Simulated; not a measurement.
Input file:

```
crystal:
  lattice:
    - [2.5221, 0.0, 0.0]
    - [-1.26105, 2.1842026709, 0.0]
    - [0.0, 0.0, 4.1186]
  atoms:
    - { symbol: C, position: [0.6666666667, 0.3333333333, 0.9375] }
    - { symbol: C, position: [0.3333333333, 0.6666666667, 0.4375] }
    - { symbol: C, position: [0.6666666667, 0.3333333333, 0.5625] }
    - { symbol: C, position: [0.3333333333, 0.6666666667, 0.0625] }
hamiltonian:
  xc: lda
  pseudopotentials: { kind: paw }
kpoints:
  mp_grid: { grid: [12, 12, 7] }
scf:
  occupations: { method: gaussian, width: 0.1 }
output:
  forces: true
  stress: true
  eigenvalues: true
  efg: {}
  write_density: true
  write_potential: true
  elf: true
  volumetric_format: npy
```

Command:

```sh
dft run input.yaml --threads 2 --pin off --max-ram 5632MiB --backend cpu --events-out ev --progress --plain --runs-dir out
```

Below, planes, directions and counts refer to the conventional cell (a = 2.52 Å, b = 2.52 Å, c = 4.12 Å, α = 90.00°, β = 90.00°, γ = 120.00°).

Space group P6₃/mmc; computed pressure about −12 GPa in this cell.

The calculation used an electronic-structure code Kohn-Sham DFT of a periodic cell, LDA, built-in PAW.

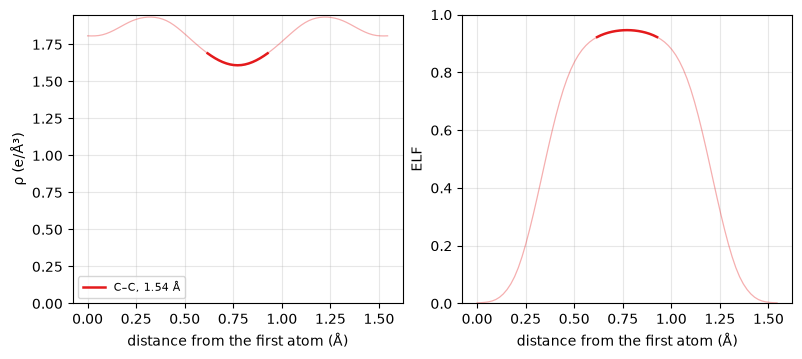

C. Valence charge density (pseudo) and electron localisation function along straight lines between neighbouring atoms. Thin, pale parts lie inside the atomic spheres.

The density is the valence pseudo-density of a PAW calculation; it isn't the true density close to the nuclei.

**What kind of bonding do the profiles show?**

C–C (1.54 Å): ρ is about 1.6 e/Å³ halfway; the ELF peaks at about 0.95 between the atoms; a shared electron pair.

The run behind this (4 atoms in its input) needed 2 s of wall time on 2 threads of Intel Xeon at 2.5 GHz (Skylake/Cascade Lake), with a peak memory of 0.32 GiB. The host was shared, and the program was a development build.
